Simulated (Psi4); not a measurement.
# CH4O (methanol), step by step

We compute a structure relaxation (BLYP-D4/6-31G), then the harmonic vibrations, then the energy (SCS-MP2/aug-cc-pVDZ) of CH4O (methanol). 

The results are computed with Psi4 1.11.

**What was measured.**

From NIST CCCBDB, for the gas: dipole moment 1.7 D.

The runs below are set against these values where they give the same quantity.

### 1 Starting point

CH4O: 6 atoms, total charge 0, spin state singlet. SMILES: `CO`. The coordinates come from a PBE0-D4/def2-TZVP relaxation. The run starts from this shape.

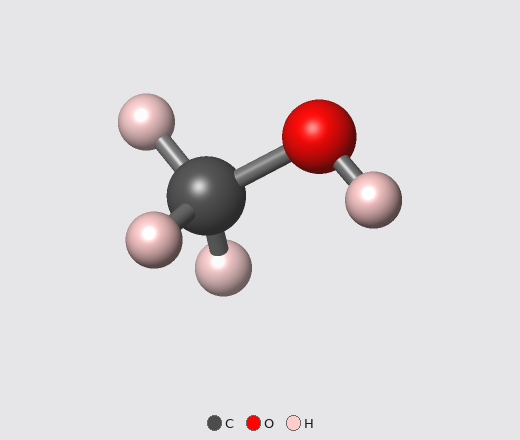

The structure, seen from a chosen angle (carbon dark grey, oxygen red, hydrogen pink).

### 2 A geometry optimisation at BLYP-D4/6-31G (density fitting) (run 1)

ch4o.inp

```
memory 1600 mb

molecule m {
  0 1
  C     -0.088400    -0.207400    -0.275700
  O     -0.165000     0.316500     1.030100
  H     -0.864700    -0.968400    -0.360900
  H      0.878800    -0.683600    -0.479200
  H     -0.272700     0.554400    -1.043400
  H      0.512100     0.988500     1.129100
}

set basis 6-31G
set reference rks
set geom_maxiter 60

energy_value, wavefunction = opt('blyp-d4', return_wfn=True)
```

Command:

```sh
psi4 -n 1 ch4o.inp ch4o.out
```

ch4o.out:

```text
Psi4 1.11 release

gradient() will perform analytic gradient computation.

   => Loading Basis Set <=

    Name: 6-31G
    Role: ORBITAL
    Keyword: BASIS

   => BLYP-D4(BJ,EEQ)ATM: Empirical Dispersion <=

        a1 =       0.444889
        a2 =       4.093301
       alp =      16.000000
        s6 =       1.000000
        s8 =       2.340767
        s9 =       1.000000
        ga =       3.000000
        gc =       2.000000
        wf =       6.000000

         ---------------------------------------------------------
                                   SCF
                              RKS Reference
                        1 Threads,   1525 MiB Core
         ---------------------------------------------------------

  ==> Geometry <==

    Molecular point group: c1
    Full point group: C1

    Geometry (in Angstrom), charge = 0, multiplicity = 1:

       Center              X                  Y                   Z               Mass
    ------------   -----------------  -----------------  -----------------  -----------------
         C            0.019151806968    -0.284325630626    -0.663121943016    12.000000000000
         O           -0.057448193032     0.239574369374     0.642678056984    15.994914619570
         H           -0.757148193032    -1.045325630626    -0.748321943016     1.007825032230
         H            0.986351806968    -0.760525630626    -0.866621943016     1.007825032230
         H           -0.165148193032     0.477474369374    -1.430821943016     1.007825032230
         H            0.619651806968     0.911574369374     0.741678056984     1.007825032230

  Running in c1 symmetry.

  Rotational constants: A =      4.28819  B =      0.83614  C =      0.80694 [cm^-1]
  Rotational constants: A = 128556.69517  B =  25066.72917  C =  24191.52681 [MHz]
  Nuclear repulsion =   40.458002606553038

  Charge       = 0
  Multiplicity = 1
  Electrons    = 18
  Nalpha       = 9
  Nbeta        = 9

  ==> Algorithm <==

  SCF Algorithm Type is DF.
  DIIS enabled.
  MOM disabled.
  Fractional occupation disabled.
  Guess Type is SAD.
  Energy threshold   = 1.00e-08
  Density threshold  = 1.00e-08
  Integral threshold = 1.00e-12

  ==> Primary Basis <==

  Basis Set: 6-31G
    Blend: 6-31G
    Number of shells: 18
    Number of basis functions: 26
    Number of Cartesian functions: 26
    Spherical Harmonics?: false
    Max angular momentum: 1

  ==> DFT Potential <==

   => LibXC <=

    Version 7.1.2

   => Composite Functional: BLYP-D4BJEEQATM <=

    BLYP GGA Exchange-Correlation Functional

    Deriv               =              1
    GGA                 =           TRUE
    Meta                =          FALSE

    Exchange Hybrid     =          FALSE
    MP2 Hybrid          =          FALSE

   => Exchange Functionals <=

    1.0000     XC_GGA_X_B88

   => Correlation Functionals <=

    1.0000     XC_GGA_C_LYP

   => LibXC Density Thresholds  <==

    XC_GGA_C_LYP:  1.00E-14
    XC_GGA_X_B88:  1.00E-15

   => Molecular Quadrature <=

    Radial Scheme          =       TREUTLER
    Pruning Scheme         =           NONE
    Nuclear Scheme         =       TREUTLER

    Blocking Scheme        =         OCTREE
    BS radius alpha        =              1
    Pruning alpha          =              1
    Radial Points          =             75
    Spherical Points       =            302
    Total Points           =         130216
    Total Blocks           =           1038
    Max Points             =            256
    Max Functions          =             26
    Weights Tolerance      =       1.00E-15

   => Loading Basis Set <=

    Name: (6-31G AUX)
    Role: JKFIT
    Keyword: DF_BASIS_SCF

  ==> Integral Setup <==

  DFHelper Memory: AOs need 0.002 GiB; user supplied 1.024 GiB.
  SCF_SUBTYPE=INCORE selected. In-core MEM_DF algorithm will be used.
  Using in-core AOs.

  ==> MemDFJK: Density-Fitted J/K Matrices <==

    J tasked:                   Yes
    K tasked:                    No
    wK tasked:                   No
    Memory [MiB]:              1048
    Algorithm:                 Core
    Schwarz Cutoff:           1E-12
    Mask sparsity (%):       0.0000
    Fitting Condition:        1E-10

   => Auxiliary Basis Set <=

  Basis Set: (6-31G AUX)
    Blend: CC-PVDZ-JKFIT
    Number of shells: 84
    Number of basis functions: 262
    Number of Cartesian functions: 262
    Spherical Harmonics?: false
    Max angular momentum: 3

  Cached 100.0% of DFT collocation blocks in 0.094 [GiB].

  Minimum eigenvalue in the overlap matrix is 1.6266399178E-02.
  Reciprocal condition number of the overlap matrix is 3.7015546198E-03.
    Using symmetric orthogonalization.

  ==> Pre-Iterations <==

  SCF Guess: Superposition of Atomic Densities via on-the-fly atomic UHF (no occupation information).

   -------------------------
    Irrep   Nso     Nmo
   -------------------------
     A         26      26
   -------------------------
    Total      26      26
   -------------------------

  ==> Iterations <==

                           Total Energy        Delta E     RMS |[F,P]|

   @DF-RKS iter SAD:  -115.29664563211419   -1.15297e+02   0.00000e+00
[... 2 lines left out ...]
   @DF-RKS iter   3:  -115.62616349968518   -6.25296e-01   5.44090e-03 DIIS/ADIIS
[... 2 lines left out ...]
   @DF-RKS iter   6:  -115.63687035518227   -1.06604e-05   2.21411e-05 DIIS
[... 2 lines left out ...]
   @DF-RKS iter   9:  -115.63687050506857   -2.26237e-11   3.37176e-08 DIIS
[... 26 lines left out ...]
    Final Occupation by Irrep:
[... 10 lines left out ...]
    One-Electron Energy =                -237.1691690271491382
[... 2 lines left out ...]
    Empirical Dispersion Energy =          -0.0036320091890100
[... 16 lines left out ...]
 Dipole X            :         -0.1333291            0.6406786            0.5073495
[... 76 lines left out ...]
    Weights Tolerance      =       1.00E-15
[... 56 lines left out ...]
	   Step    Total Energy     Delta E     Max Force     RMS Force      Max Disp      RMS Disp   ~
[... 125 lines left out ...]
                           Total Energy        Delta E     RMS |[F,P]|
[... 3 lines left out ...]
   @DF-RKS iter   2:  -115.63961976478221   -2.20620e-05   4.24867e-04 DIIS/ADIIS
[... 2 lines left out ...]
   @DF-RKS iter   5:  -115.63967841738190   -6.41101e-07   3.51604e-06 DIIS
[... 2 lines left out ...]
   @DF-RKS iter   8:  -115.63967842230923   -5.25802e-13   1.56021e-09 DIIS
[... 13 lines left out ...]
  @DF-RKS Final Energy:  -115.63967842230923
[... 5 lines left out ...]
    Two-Electron Energy =                  95.5722106122263426
[... 2 lines left out ...]
    VV10 Nonlocal Energy =                  0.0000000000000000
[... 16 lines left out ...]
 Dipole Y            :          0.6510213           -0.4166863            0.2343350
[... 94 lines left out ...]
	                                 ==> Convergence Check <==
[... 8 lines left out ...]
	  Convergence Criteria     1.00e-06 *    3.00e-04 *             o    1.20e-03 *             o
[... 94 lines left out ...]
   @DF-RKS iter   0:  -115.63378965352963   -1.15634e+02   7.98967e-04
[... 2 lines left out ...]
   @DF-RKS iter   3:  -115.64001630053913   -1.98342e-05   5.55079e-05 DIIS
[... 2 lines left out ...]
   @DF-RKS iter   6:  -115.64001728266086   -1.08233e-09   1.05532e-07 DIIS
[... 2 lines left out ...]
  Energy and wave function converged.
[... 16 lines left out ...]
    Nuclear Repulsion Energy =             39.3085222748492384
[... 2 lines left out ...]
    DFT Exchange-Correlation Energy =     -15.4358864201337767
[... 2 lines left out ...]
    Total Energy =                       -115.6400172826669888
[... 16 lines left out ...]
 Dipole Z            :          1.6790543           -2.2018685           -0.5228142
[... 95 lines left out ...]
	Measures of convergence in internal coordinates in au.
[... 79 lines left out ...]
    Weights Tolerance      =       1.00E-15
[... 22 lines left out ...]
   @DF-RKS iter   1:  -115.64006264397949   -1.26264e-03   1.01093e-04 DIIS/ADIIS
[... 2 lines left out ...]
   @DF-RKS iter   4:  -115.64006721235266   -2.11886e-07   1.05422e-05 DIIS
[... 2 lines left out ...]
   @DF-RKS iter   7:  -115.64006725106891   -2.23110e-12   9.29644e-09 DIIS
[... 13 lines left out ...]
  @DF-RKS Final Energy:  -115.64006725106891
[... 5 lines left out ...]
    Two-Electron Energy =                  95.4268777734113200
[... 2 lines left out ...]
    VV10 Nonlocal Energy =                  0.0000000000000000
[... 16 lines left out ...]
 Dipole Y            :          0.6115774           -0.3866988            0.2248786
[... 94 lines left out ...]
	                                 ==> Convergence Check <==
[... 8 lines left out ...]
	  Convergence Criteria     1.00e-06 *    3.00e-04 *             o    1.20e-03 *             o
[... 94 lines left out ...]
   @DF-RKS iter   0:  -115.64014767098492   -1.15640e+02   1.75480e-04
[... 2 lines left out ...]
   @DF-RKS iter   3:  -115.64007163208515   -8.90066e-07   9.54175e-06 DIIS
[... 2 lines left out ...]
   @DF-RKS iter   6:  -115.64007165813635   -1.03171e-11   1.23512e-08 DIIS
[... 26 lines left out ...]
    Final Occupation by Irrep:
[... 5 lines left out ...]
  @DF-RKS Final Energy:  -115.64007165813632

   => Energetics <=

    Nuclear Repulsion Energy =             39.2282335298616545
    One-Electron Energy =                -234.8398883033878519
    Two-Electron Energy =                  95.4108006710446546
    DFT Exchange-Correlation Energy =     -15.4355997878838167
    Empirical Dispersion Energy =          -0.0036177677709557
    VV10 Nonlocal Energy =                  0.0000000000000000
    Total Energy =                       -115.6400716581363213

Computation Completed

Properties will be evaluated at   0.000000,   0.000000,   0.000000 [a0]

Properties computed using the SCF density matrix

 Multipole Moments:

 ------------------------------------------------------------------------------------
     Multipole            Electronic (a.u.)      Nuclear  (a.u.)        Total (a.u.)
 ------------------------------------------------------------------------------------

 L = 1.  Multiply by 2.5417464519 to convert [e a0] to [Debye]
 Dipole X            :         -0.1559645            0.6606142            0.5046498
 Dipole Y            :          0.6119085           -0.3880127            0.2238958
 Dipole Z            :          1.6631351           -2.2019075           -0.5387723
 Magnitude           :                                                    0.7714119

 ------------------------------------------------------------------------------------

	total time  =          2 seconds =       0.03 minutes

         ------------------------------------------------------------
                                   SCF GRAD
         ------------------------------------------------------------

  ==> Geometry <==

    Molecular point group: c1
    Full point group: C1

    Geometry (in Angstrom), charge = 0, multiplicity = 1:

       Center              X                  Y                   Z               Mass
    ------------   -----------------  -----------------  -----------------  -----------------
         C            0.023747147465    -0.294248488632    -0.695076212284    12.000000000000
         O           -0.062237250280     0.246915337920     0.669683530134    15.994914619570
         H           -0.764826068408    -1.056148914905    -0.758682470426     1.007825032230
         H            0.999121900773    -0.777253056056    -0.900713182905     1.007825032230
         H           -0.164162412464     0.474303638998    -1.470287540898     1.007825032230
         H            0.634863689797     0.943939081758     0.777472975784     1.007825032230

  Nuclear repulsion =   39.228233529861654

   => Molecular Quadrature <=

    Radial Scheme          =       TREUTLER
    Pruning Scheme         =           NONE
    Nuclear Scheme         =       TREUTLER

    Blocking Scheme        =         OCTREE
    BS radius alpha        =              1
    Pruning alpha          =              1
    Radial Points          =             75
    Spherical Points       =            302
    Total Points           =         130290
    Total Blocks           =           1029
    Max Points             =            256
    Max Functions          =             26
    Weights Tolerance      =       1.00E-15

  -Total Gradient:
     Atom            X                  Y                   Z
    ------   -----------------  -----------------  -----------------
       1       -0.000040704318     0.000082659710     0.000262735994
       2       -0.000151447913    -0.000235823303    -0.000207150200
       3        0.000058443915     0.000058763614     0.000009420252
       4       -0.000009548875     0.000001016132    -0.000031982347
       5        0.000012531053    -0.000023105788    -0.000021506444
       6        0.000133768739     0.000117034575    -0.000016536453

	total time  =          0 seconds =       0.00 minutes

    			-----------------------------------------

    			 OPTKING 3.0: for geometry optimizations

    			        with contributions from

    			-----------------------------------------

	                            ===> Fragment 1 <==

	 Z (Atomic Numbers)          Masses                          Geom
	       6.000000            12.000000          0.04487560 -0.55604906 -1.31350368
	       8.000000            15.994915         -0.11761136  0.46660236  1.26551846
	       1.000000             1.007825         -1.44531180 -1.99583220 -1.43370209
	       1.000000             1.007825          1.88806676 -1.46879541 -1.70210123
	       1.000000             1.007825         -0.31022200  0.89630398 -2.77844078
	       1.000000             1.007825          1.19971850  1.78378634  1.46921099

	 - Coordinate -           - BOHR/RAD -       - ANG/DEG -
	 R(1,2)           =         2.779132           1.470653
	 R(1,3)           =         2.075592           1.098356
	 R(1,4)           =         2.093196           1.107671
[... 11 lines of this table left out ...]
	 D(5,1,2,6)       =        -1.077138         -61.715436

	        --- Internal Coordinate Step in ANG or DEG, aJ/ANG or AJ/DEG ---
	-------------------------------------------------------------------------------
	           Coordinate      Previous         Force          Change          New
	           ----------      --------        ------          ------        ------
	               R(1,2)       1.47065        0.00204        0.00046       1.47111
	               R(1,3)       1.09836        0.00069        0.00010       1.09846
	               R(1,4)       1.10767        0.00003       -0.00004       1.10763
[... 11 lines of this table left out ...]
	           D(5,1,2,6)     -61.71544        0.00000       -0.00137     -61.71681
	-------------------------------------------------------------------------------

	                                 ==> Convergence Check <==

	Measures of convergence in internal coordinates in au.

	Criteria marked as inactive (o), active & met (*), and active & unmet ( ).

	----------------------------------------------------------------------------------------------
	   Step    Total Energy     Delta E     Max Force     RMS Force      Max Disp      RMS Disp
	----------------------------------------------------------------------------------------------
	  Convergence Criteria     1.00e-06 *    3.00e-04 *             o    1.20e-03 *             o
	----------------------------------------------------------------------------------------------
	     5    -115.64007166   -4.41e-06      2.48e-04 *    8.49e-05 o    8.69e-04 *    3.23e-04 o  ~
	----------------------------------------------------------------------------------------------

Next Geometry in Ang
	Fragment 1 (Ang)

	    C   0.0237568123  -0.2943600518  -0.6953435687
	    O  -0.0621158821   0.2470971848   0.6698024870
	    H  -0.7649395141  -1.0562958498  -0.7587625647
	    H   0.9991887863  -0.7773017423  -0.9006178559
	    H  -0.1642395728   0.4744011189  -1.4702635816
	    H   0.6348563773   0.9439669393   0.7775821834

    Final optimized geometry and variables:
    Molecular point group: c1
    Full point group: C1

    Geometry (in Angstrom), charge = 0, multiplicity = 1:

    C            0.023747147465    -0.294248488632    -0.695076212284
    O           -0.062237250280     0.246915337920     0.669683530134
    H           -0.764826068408    -1.056148914905    -0.758682470426
    H            0.999121900773    -0.777253056056    -0.900713182905
    H           -0.164162412464     0.474303638998    -1.470287540898
    H            0.634863689797     0.943939081758     0.777472975784

    Psi4 run time: 0:00:17.41

[set-up sections that repeat, and orbital energies of the middle runs, are left out above]
```

The script printed:

```text
Optimizer: Optimization complete!
```

Run time: 20 s. Hardware: 1 thread of AMD EPYC 7R43 (Zen 3), shared host; peak memory 0.32 GiB.

Steps, from the record of the run:

| step | energy from the first frame kept (eV) | largest force (eV/Å) |
| --- | --- | --- |
| 0 | 0.0000 | 1.7947 |
| 1 | -0.0764 | 0.5102 |
| 2 | -0.0856 | 0.2994 |
| 3 | -0.0870 | 0.0813 |
| 4 | -0.0871 | 0.0179 |

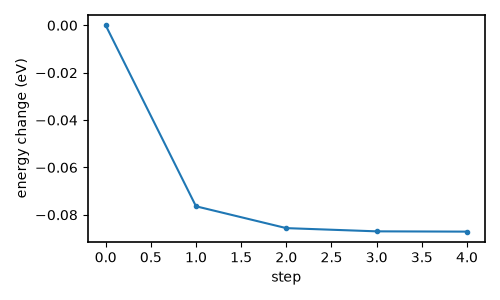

Energy along the run.

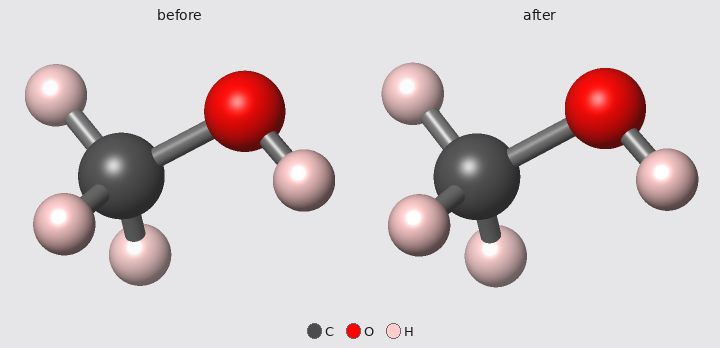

Before and after, at one scale.

After the run. Bond lengths: C1–O2 1.471 Å, C1–H3 1.098 Å, C1–H4 1.108 Å, C1–H5 1.108 Å, O2–H6 0.992 Å. Angles: C1–O2–H6 108.6°, O2–C1–H3 105.5°, O2–C1–H4 112.6°, O2–C1–H5 112.6°, H3–C1–H4 108.6°, H3–C1–H5 108.6°, H4–C1–H5 108.8°.

[end of part 1 of 2]
